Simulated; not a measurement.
# CdSe: the gap under uniform expansion and compression

Cadmoselite (CdSe), hexagonal, space group P6₃mc (No. 186), with a = 4.251 Å and c = 6.948 Å. The volume was set and the cell shape and atoms relaxed; bands by Quantum ESPRESSO with LDA. The gap is that between the band edges, searched over the whole zone.

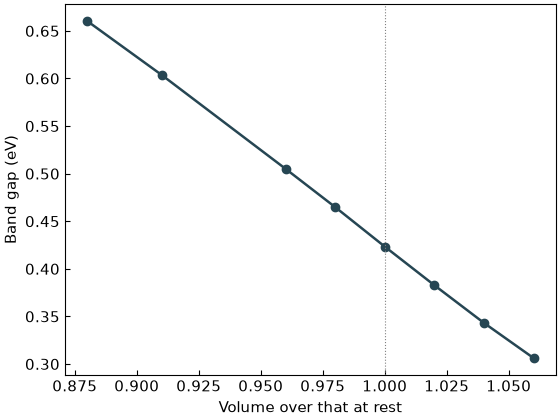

Around the cell at rest the gap narrows as the crystal expands: dE_g/d(ln V) is −2.1 eV, or 35 meV/GPa. The gap is direct, at Γ, at every volume shown. The gap itself is probably too small, as LDA gaps mostly are. The runs have no spin–orbit coupling.

Unless a measurement is named, the values are calculated.

Measured cost of this study's runs, whether or not they are used above (Quantum ESPRESSO's pw.x, LDA, CdSe, 4 atoms, cutoff 40 Ry), all on 8 MPI ranks of Arm Neoverse V1, shared host:

| run | k-mesh | dense mesh | runs | wall time |
| --- | --- | --- | --- | --- |
| SCF | 6×6×4 | – | 1 | 6.6 s |
| cell relaxation | 9×9×4 | – | 9 | 25 s to 1.8 min each |
| SCF | 9×9×4 | – | 1 | 14 s |
| states at fixed density | 12×12×6 | 12×12×6 | 8 | 16 to 28 s each |
| bands at fixed density | – | – | 16 | 17 to 32 s each |

Each time is that of one step. Some steps read the files of earlier runs, which need not all be listed here.

[This study's Quantum ESPRESSO runs used version 7.5.]
